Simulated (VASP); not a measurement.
# Electron bands of InSe

InSe, hexagonal, space group P6₃/mmc (No. 194), with a = 4.021 Å and c = 18.911 Å. These bands were calculated in VASP with the AM05 functional (7 × 7 × 2 k-points). Dots are the computed points. Zero is the top of the valence band.

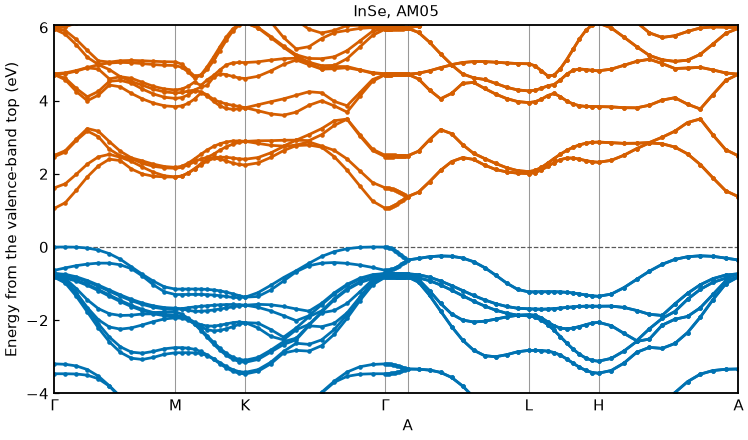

On the lines shown, the highest filled state is between Γ and K (about 9 % of the way from Γ), the lowest empty one at Γ. The gap is 1.06 eV, only 2 meV less than the smallest vertical one. Gaps from AM05 tend to fall short of measured ones, often by a third or more. The run leaves out spin–orbit coupling, which for In splits and shifts bands noticeably. The run says nothing on whether this crystal structure is the stable one.

Measured cost: 2.2 min on 4 MPI ranks of Intel Xeon 6975P-C (Granite Rapids), shared host (VASP, SCF and bands, AM05, InSe, 8 atoms, k-mesh 7×7×2, cutoff 400 eV).
